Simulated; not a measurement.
# Ge₂H (quartet): PBE, BLYP, r2SCAN, B97M-V, PBE0, B3LYP, wB97M-V, B2PLYP over vertical spin and charge gaps, def2-QZVPP

Aim: run Ge₂H (quartet) with these functionals over vertical spin and charge gaps, and hold them against the top wave-function level at the same points.

Method: def2-QZVPP, all electrons in the functionals, frozen cores in the correlation of double hybrids and RPA; program: unnamed code, Gaussian basis.

To be run: PBE, BLYP, r2SCAN, B97M-V, PBE0, B3LYP, wB97M-V, B2PLYP, at charge 0, quartet; charge 0, doublet; charge 0, sextet; charge 1, triplet; charge 1, quintet (not every functional at every point).

10 further runs of the same task are left out: 1 that didn't finish, 9 set aside as unsound or not needed.

## Step 1: What is computed

The geometry is a PBE0/def2-TZVP stationary point (not a proven minimum). No spin-orbit coupling is included. The filled d shell of Ge may be among the frozen orbitals whatever the setting's name suggests; the logs give the count.

3 atoms, charge 0, spin multiplicity 4.

Atoms are counted from 1 here; the program's logs count them from 0.

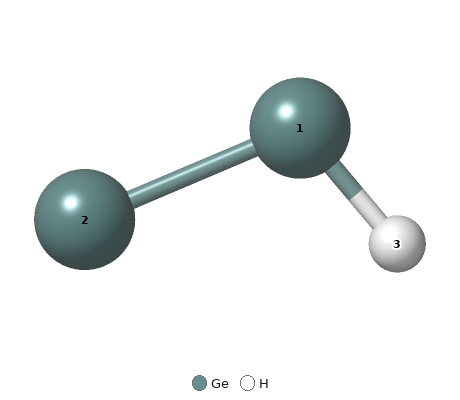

The geometry (germanium teal, hydrogen white); atoms are numbered from 1 in the order of the file.

No dispersion term is added; B97M-V, wB97M-V hold VV10 nonlocal correlation. B3LYP takes the VWN-RPA correlation.

The geometry shown and the zero of energy belong to the point charge 0, quartet. The yardstick, RCCSD(T), and other wave-function levels (R restricted, U unrestricted, valence and pair active spaces) come from earlier runs.

## Step 2: PBE, charge 0, quartet

in.yaml

```yaml
crystal:
  periodic: [false, false, false]
  atoms:
    - {symbol: Ge, position_ang: [0.000000, -0.042268, 1.219169]}
    - {symbol: Ge, position_ang: [0.000000, 0.021899, -1.243104]}
    - {symbol: H, position_ang: [0.000000, 1.467966, 1.724950]}
basis:
  gaussian: {orbitals: "def2-QZVPP.json"}
magnetization: {spin_polarized: true, initial_magnetization: 3}
hamiltonian: {xc: {name: PBE}}
output: {orbitals: {seedname: orbitals}}
```

Run with:

```sh
$ dft run in.yaml --threads 1 --pin off --events-out ev --progress --plain --max-ram 2393MiB
```

Output, cut to the lines that bear on the results:

```text
Functional definition: PBE
  name "PBE"
  cite "Perdew, Burke & Ernzerhof, Phys. Rev. Lett. 77, 3865 (1996) doi:10.1103/PhysRevLett.77.3865"
  parent pbe
[...]
1068 factors; their error is unknown
[...]
mean field -113035.76070120 eV, -4153.9875873785 hartree, gradient 2.3e-5 eV, S^2 3.753223; 5 other end points of the search recorded, 0 dependent functions left out
reference -113035.76073921 eV, -4153.9875887755 hartree; 34, 31 occupied and 174, 177 virtual orbitals, 1068 factors
Total energy: -113035.76073921 eV, -4153.9875887755 hartree
```

It took 8 s on 1 thread of Intel Xeon 6975P-C, shared host; peak memory 0.47 GiB.

From the report: ⟨S²⟩ of the determinant 3.753 (pure quartet: 3.75).

## Step 3: PBE, charge 0, sextet

Changes to in.yaml since step 2:

```diff
@@ -8,3 +8,3 @@
   gaussian: {orbitals: "def2-QZVPP.json"}
-magnetization: {spin_polarized: true, initial_magnetization: 3}
+magnetization: {spin_polarized: true, initial_magnetization: 5}
 hamiltonian: {xc: {name: PBE}}
```

The command is unchanged.

Output, cut to the lines that bear on the results:

```text
Functional definition: PBE
  name "PBE"
  cite "Perdew, Burke & Ernzerhof, Phys. Rev. Lett. 77, 3865 (1996) doi:10.1103/PhysRevLett.77.3865"
  parent pbe
[...]
1068 factors; their error is unknown
[...]
mean field -113032.53448644 eV, -4153.8690261729 hartree, gradient 2.6e-5 eV, S^2 8.752929; 0 other end points of the search recorded, 0 dependent functions left out
reference -113032.53452663 eV, -4153.8690276499 hartree; 35, 30 occupied and 173, 178 virtual orbitals, 1068 factors
Total energy: -113032.53452663 eV, -4153.8690276499 hartree
```

It took 3.2 s on 1 thread of Intel Xeon 6975P-C, shared host; peak memory 0.29 GiB.

From the report: ⟨S²⟩ of the determinant 8.753 (pure sextet: 8.75).

From charge 0, quartet: +74.4 kcal/mol.

## Step 4: PBE, charge 1, triplet

Changes to in.yaml since step 3:

```diff
@@ -8,3 +8,4 @@
   gaussian: {orbitals: "def2-QZVPP.json"}
-magnetization: {spin_polarized: true, initial_magnetization: 5}
+total_charge: 1
+magnetization: {spin_polarized: true, initial_magnetization: 2}
 hamiltonian: {xc: {name: PBE}}
```

The command is unchanged.

Output, cut to the lines that bear on the results:

```text
Functional definition: PBE
  name "PBE"
  cite "Perdew, Burke & Ernzerhof, Phys. Rev. Lett. 77, 3865 (1996) doi:10.1103/PhysRevLett.77.3865"
  parent pbe
[...]
1068 factors; their error is unknown
[...]
mean field -113028.70151268 eV, -4153.7281669854 hartree, gradient 5.2e-5 eV, S^2 2.005248; 4 other end points of the search recorded, 0 dependent functions left out
reference -113028.70155449 eV, -4153.7281685217 hartree; 33, 31 occupied and 175, 177 virtual orbitals, 1068 factors
Total energy: -113028.70155449 eV, -4153.7281685217 hartree
```

Run time: 9 s. Hardware: 1 thread of Intel Xeon 6975P-C, shared host; peak memory 0.48 GiB.

From the report: ⟨S²⟩ of the determinant 2.005 (pure triplet: 2.00).

From charge 0, quartet: +162.8 kcal/mol.

## Step 5: PBE, charge 1, quintet

Changes to in.yaml since step 4:

```diff
@@ -9,3 +9,3 @@
 total_charge: 1
-magnetization: {spin_polarized: true, initial_magnetization: 2}
+magnetization: {spin_polarized: true, initial_magnetization: 4}
 hamiltonian: {xc: {name: PBE}}
```

Same command.

Output, cut to the lines that bear on the results:

```text
Functional definition: PBE
  name "PBE"
  cite "Perdew, Burke & Ernzerhof, Phys. Rev. Lett. 77, 3865 (1996) doi:10.1103/PhysRevLett.77.3865"
  parent pbe
[...]
1068 factors; their error is unknown
[...]
mean field -113026.23031135 eV, -4153.6373520115 hartree, gradient 7.9e-6 eV, S^2 6.003575; 3 other end points of the search recorded, 0 dependent functions left out
reference -113026.23035639 eV, -4153.6373536668 hartree; 34, 30 occupied and 174, 178 virtual orbitals, 1068 factors
Total energy: -113026.23035639 eV, -4153.6373536668 hartree
```

Wall time 6.5 s (1 thread of Intel Xeon 6975P-C, shared host); peak memory 0.3 GiB.

From the report: ⟨S²⟩ of the determinant 6.004 (pure quintet: 6.00).

From charge 0, quartet: +219.8 kcal/mol.

## Step 6: BLYP, charge 0, quartet

Changes to in.yaml since step 5:

```diff
@@ -8,5 +8,3 @@
   gaussian: {orbitals: "def2-QZVPP.json"}
-total_charge: 1
-magnetization: {spin_polarized: true, initial_magnetization: 4}
-hamiltonian: {xc: {name: PBE}}
-output: {orbitals: {seedname: orbitals}}
+magnetization: {spin_polarized: true, initial_magnetization: 3}
+hamiltonian: {xc: {name: BLYP}}
```

Same command.

Output, cut to the lines that bear on the results:

```text
Functional definition: BLYP
  name "BLYP"
  cite "Becke, Phys. Rev. A 38, 3098 (1988) doi:10.1103/PhysRevA.38.3098"
  cite "Lee, Yang & Parr, Phys. Rev. B 37, 785 (1988) doi:10.1103/PhysRevB.37.785"
[...]
1068 factors; their error is unknown
[...]
mean field -113056.25499989 eV, -4154.7407389638 hartree, gradient 1.5e-5 eV, S^2 3.752094; 5 other end points of the search recorded, 0 dependent functions left out
reference -113056.25526941 eV, -4154.7407488686 hartree; 34, 31 occupied and 174, 177 virtual orbitals, 1068 factors
Total energy: -113056.25526941 eV, -4154.7407488686 hartree
```

Run time: 8.5 s. Hardware: 1 thread of Intel Xeon 6975P-C, shared host; peak memory 0.47 GiB.

From the report: ⟨S²⟩ of the determinant 3.752 (pure quartet: 3.75).

## Step 7: BLYP, charge 0, sextet

Changes to in.yaml since step 6:

```diff
@@ -8,3 +8,3 @@
   gaussian: {orbitals: "def2-QZVPP.json"}
-magnetization: {spin_polarized: true, initial_magnetization: 3}
+magnetization: {spin_polarized: true, initial_magnetization: 5}
 hamiltonian: {xc: {name: BLYP}}
```

Same command.

Output, cut to the lines that bear on the results:

```text
Functional definition: BLYP
  name "BLYP"
  cite "Becke, Phys. Rev. A 38, 3098 (1988) doi:10.1103/PhysRevA.38.3098"
  cite "Lee, Yang & Parr, Phys. Rev. B 37, 785 (1988) doi:10.1103/PhysRevB.37.785"
[...]
1068 factors; their error is unknown
[...]
mean field -113052.72342493 eV, -4154.6109559781 hartree, gradient 3.3e-5 eV, S^2 8.752646; 0 other end points of the search recorded, 0 dependent functions left out
reference -113052.72370080 eV, -4154.6109661162 hartree; 35, 30 occupied and 173, 178 virtual orbitals, 1068 factors
Total energy: -113052.72370080 eV, -4154.6109661162 hartree
```

It took 3.2 s on 1 thread of Intel Xeon 6975P-C, shared host; peak memory 0.28 GiB.

From the report: ⟨S²⟩ of the determinant 8.753 (pure sextet: 8.75).

From charge 0, quartet: +81.4 kcal/mol.

## Step 8: BLYP, charge 1, triplet

Changes to in.yaml since step 7:

```diff
@@ -8,3 +8,4 @@
   gaussian: {orbitals: "def2-QZVPP.json"}
-magnetization: {spin_polarized: true, initial_magnetization: 5}
+total_charge: 1
+magnetization: {spin_polarized: true, initial_magnetization: 2}
 hamiltonian: {xc: {name: BLYP}}
```

Same command.

Output, cut to the lines that bear on the results:

```text
Functional definition: BLYP
  name "BLYP"
  cite "Becke, Phys. Rev. A 38, 3098 (1988) doi:10.1103/PhysRevA.38.3098"
  cite "Lee, Yang & Parr, Phys. Rev. B 37, 785 (1988) doi:10.1103/PhysRevB.37.785"
[...]
1068 factors; their error is unknown
[...]
mean field -113049.40874453 eV, -4154.4891437201 hartree, gradient 3.9e-5 eV, S^2 2.003335; 4 other end points of the search recorded, 0 dependent functions left out
reference -113049.40902407 eV, -4154.4891539931 hartree; 33, 31 occupied and 175, 177 virtual orbitals, 1068 factors
Total energy: -113049.40902407 eV, -4154.4891539931 hartree
```

Run time: 9.5 s. Hardware: 1 thread of Intel Xeon 6975P-C, shared host; peak memory 0.48 GiB.

From the report: ⟨S²⟩ of the determinant 2.003 (pure triplet: 2.00).

From charge 0, quartet: +157.9 kcal/mol.

## Step 9: BLYP, charge 1, quintet

Changes to in.yaml since step 8:

```diff
@@ -9,3 +9,3 @@
 total_charge: 1
-magnetization: {spin_polarized: true, initial_magnetization: 2}
+magnetization: {spin_polarized: true, initial_magnetization: 4}
 hamiltonian: {xc: {name: BLYP}}
```

The command is unchanged.

Output, cut to the lines that bear on the results:

```text
Functional definition: BLYP
  name "BLYP"
  cite "Becke, Phys. Rev. A 38, 3098 (1988) doi:10.1103/PhysRevA.38.3098"
  cite "Lee, Yang & Parr, Phys. Rev. B 37, 785 (1988) doi:10.1103/PhysRevB.37.785"
[...]
1068 factors; their error is unknown
[...]
mean field -113046.72035713 eV, -4154.3903473053 hartree, gradient 1.6e-5 eV, S^2 6.003260; 3 other end points of the search recorded, 0 dependent functions left out
reference -113046.72063671 eV, -4154.3903575799 hartree; 34, 30 occupied and 174, 178 virtual orbitals, 1068 factors
Total energy: -113046.72063671 eV, -4154.3903575799 hartree
```

Run time: 7 s. Hardware: 1 thread of Intel Xeon 6975P-C, shared host; peak memory 0.31 GiB.

From the report: ⟨S²⟩ of the determinant 6.003 (pure quintet: 6.00).

From charge 0, quartet: +219.9 kcal/mol.

## Step 10: r2SCAN, charge 0, quartet

Changes to in.yaml since step 9:

```diff
@@ -8,4 +8,3 @@
   gaussian: {orbitals: "def2-QZVPP.json"}
-total_charge: 1
-magnetization: {spin_polarized: true, initial_magnetization: 4}
-hamiltonian: {xc: {name: BLYP}}
+magnetization: {spin_polarized: true, initial_magnetization: 3}
+hamiltonian: {xc: {name: r2SCAN}}
```

The command is unchanged.

Output, cut to the lines that bear on the results:

```text
Functional definition: r2SCAN
  name "r2SCAN"
  cite "Furness, Kaplan, Ning, Perdew & Sun, J. Phys. Chem. Lett. 11, 8208 (2020) doi:10.1021/acs.jpclett.0c02405"
  cite "Furness, Kaplan, Ning, Perdew & Sun, J. Phys. Chem. Lett. 11, 9248 (2020) doi:10.1021/acs.jpclett.0c03077"
  parent r2scan
[...]
1068 factors; their error is unknown
[...]
mean field -113052.08038145 eV, -4154.5873245658 hartree, gradient 3.9e-5 eV, S^2 3.758503; 3 other end points of the search recorded, 0 dependent functions left out
reference -113052.08039752 eV, -4154.5873251566 hartree; 34, 31 occupied and 174, 177 virtual orbitals, 1068 factors
Total energy: -113052.08039752 eV, -4154.5873251566 hartree
```

It took 16 s on 1 thread of Intel Xeon 6975P-C, shared host; peak memory 0.51 GiB.

From the report: ⟨S²⟩ of the determinant 3.759 (pure quartet: 3.75).

## Step 11: r2SCAN, charge 0, sextet

Changes to in.yaml since step 10:

```diff
@@ -8,3 +8,3 @@
   gaussian: {orbitals: "def2-QZVPP.json"}
-magnetization: {spin_polarized: true, initial_magnetization: 3}
+magnetization: {spin_polarized: true, initial_magnetization: 5}
 hamiltonian: {xc: {name: r2SCAN}}
```

The command is unchanged.

Output, cut to the lines that bear on the results:

```text
Functional definition: r2SCAN
  name "r2SCAN"
  cite "Furness, Kaplan, Ning, Perdew & Sun, J. Phys. Chem. Lett. 11, 8208 (2020) doi:10.1021/acs.jpclett.0c02405"
  cite "Furness, Kaplan, Ning, Perdew & Sun, J. Phys. Chem. Lett. 11, 9248 (2020) doi:10.1021/acs.jpclett.0c03077"
  parent r2scan
[...]
1068 factors; their error is unknown
[...]
mean field -113049.11570106 eV, -4154.4783745710 hartree, gradient 2.1e-5 eV, S^2 8.756852; 0 other end points of the search recorded, 0 dependent functions left out
reference -113049.11571702 eV, -4154.4783751578 hartree; 35, 30 occupied and 173, 178 virtual orbitals, 1068 factors
Total energy: -113049.11571702 eV, -4154.4783751578 hartree
```

Wall time 8 s (1 thread of Intel Xeon 6975P-C, shared host); peak memory 0.32 GiB.

From the report: ⟨S²⟩ of the determinant 8.757 (pure sextet: 8.75).

From charge 0, quartet: +68.4 kcal/mol.

## Step 12: r2SCAN, charge 1, triplet

Changes to in.yaml since step 11:

```diff
@@ -8,3 +8,4 @@
   gaussian: {orbitals: "def2-QZVPP.json"}
-magnetization: {spin_polarized: true, initial_magnetization: 5}
+total_charge: 1
+magnetization: {spin_polarized: true, initial_magnetization: 2}
 hamiltonian: {xc: {name: r2SCAN}}
```

The command is unchanged.

Output, cut to the lines that bear on the results:

```text
Functional definition: r2SCAN
  name "r2SCAN"
  cite "Furness, Kaplan, Ning, Perdew & Sun, J. Phys. Chem. Lett. 11, 8208 (2020) doi:10.1021/acs.jpclett.0c02405"
  cite "Furness, Kaplan, Ning, Perdew & Sun, J. Phys. Chem. Lett. 11, 9248 (2020) doi:10.1021/acs.jpclett.0c03077"
  parent r2scan
[...]
1068 factors; their error is unknown
[...]
mean field -113044.86361601 eV, -4154.3221133278 hartree, gradient 8.8e-5 eV, S^2 2.024437; 3 other end points of the search recorded, 0 dependent functions left out
reference -113044.86363404 eV, -4154.3221139903 hartree; 33, 31 occupied and 175, 177 virtual orbitals, 1068 factors
Total energy: -113044.86363404 eV, -4154.3221139903 hartree
```

Wall time 15 s (1 thread of Intel Xeon 6975P-C, shared host); peak memory 0.51 GiB.

From the report: ⟨S²⟩ of the determinant 2.024 (pure triplet: 2.00).

From charge 0, quartet: +166.4 kcal/mol.

## Step 13: r2SCAN, charge 1, quintet

Changes to in.yaml since step 12:

```diff
@@ -9,3 +9,3 @@
 total_charge: 1
-magnetization: {spin_polarized: true, initial_magnetization: 2}
+magnetization: {spin_polarized: true, initial_magnetization: 4}
 hamiltonian: {xc: {name: r2SCAN}}
```

Same command.

Output, cut to the lines that bear on the results:

```text
Functional definition: r2SCAN
  name "r2SCAN"
  cite "Furness, Kaplan, Ning, Perdew & Sun, J. Phys. Chem. Lett. 11, 8208 (2020) doi:10.1021/acs.jpclett.0c02405"
  cite "Furness, Kaplan, Ning, Perdew & Sun, J. Phys. Chem. Lett. 11, 9248 (2020) doi:10.1021/acs.jpclett.0c03077"
  parent r2scan
[...]
1068 factors; their error is unknown
[...]
mean field -113042.59136262 eV, -4154.2386095559 hartree, gradient 5.1e-5 eV, S^2 6.009294; 3 other end points of the search recorded, 0 dependent functions left out
reference -113042.59138058 eV, -4154.2386102159 hartree; 34, 30 occupied and 174, 178 virtual orbitals, 1068 factors
Total energy: -113042.59138058 eV, -4154.2386102159 hartree
```

Run time: 15 s. Hardware: 1 thread of Intel Xeon 6975P-C, shared host; peak memory 0.51 GiB.

From the report: ⟨S²⟩ of the determinant 6.009 (pure quintet: 6.00).

From charge 0, quartet: +218.8 kcal/mol.

[end of part 1 of 3]
